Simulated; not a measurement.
# Counting the atoms in a cell of LiBr

LiBr in the cubic space group Fm3̄m, with a = 5.311 Å. The picture shows the structure after relaxing cell and atoms with LDA.

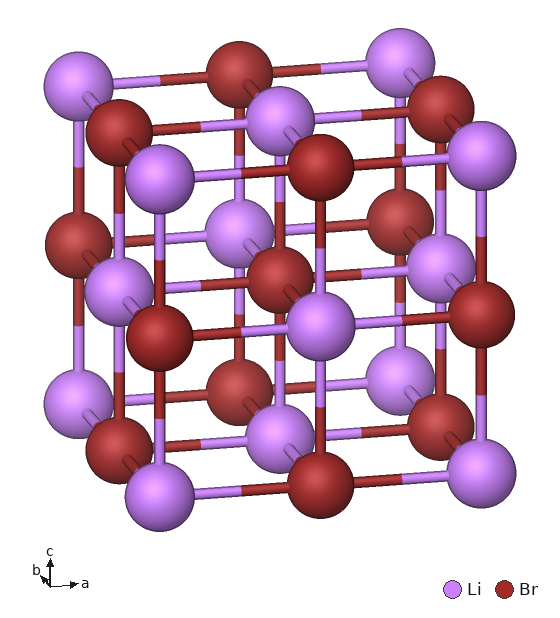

The picture shows more atoms than one cell owns: a corner is shared by eight cells, an edge by four and a face by two. That gives:

| element | place | drawn | share of each | atoms |
| --- | --- | --- | --- | --- |
| Li | at a corner | 8 | 1/8 | 1 |
| Li | on a face | 6 | 1/2 | 3 |
| Br | on an edge | 12 | 1/4 | 3 |
| Br | inside | 1 | 1 | 1 |

So the cell holds 4 Li and 4 Br, which is four formula units of LiBr.

Its volume is 149.82 Å³ and the atoms in it weigh 347.38 u, so the density is 347.38 × 1.6605 / 149.82 = 3.85 g/cm³.

Measured cost: 3.5 s on 4 threads of Arm Neoverse N1, shared host (cell relaxation, LDA, LiBr, 2 atoms, k-mesh 8×8×8, cutoff 420 eV).
